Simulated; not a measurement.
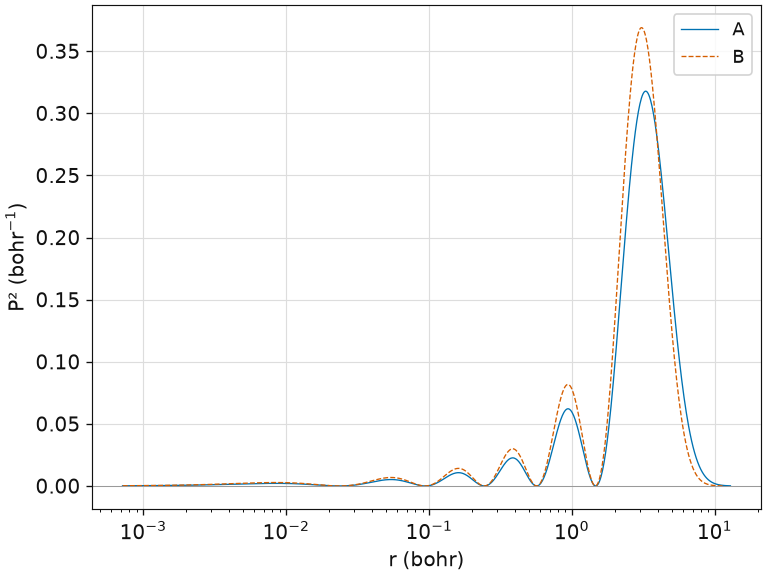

Two charge states of ytterbium were computed: Yb in [Xe] 4f14 6s2; Yb⁺ in [Xe] 4f14 6s1. The calculation used the in-house radial solver at this level: scalar-relativistic Kohn-Sham, PBEsol, spin-unpolarised, spherical densities, finite nucleus.

The plot shows P² of the 6s orbital in both runs (large components where relativistic).

Which curve belongs to which run?

Answer. A is Yb in [Xe] 4f14 6s2 (⟨r⟩ = 3.91 bohr, eigenvalue −3.94 eV); B is Yb⁺ in [Xe] 4f14 6s1 (⟨r⟩ = 3.53 bohr, eigenvalue −9.26 eV). Fewer electrons screen less, so the orbital shrinks.

Of two timed runs behind this, the shorter took 0.2 s of wall time and the longer 0.36 s, on one thread (processor not recorded).
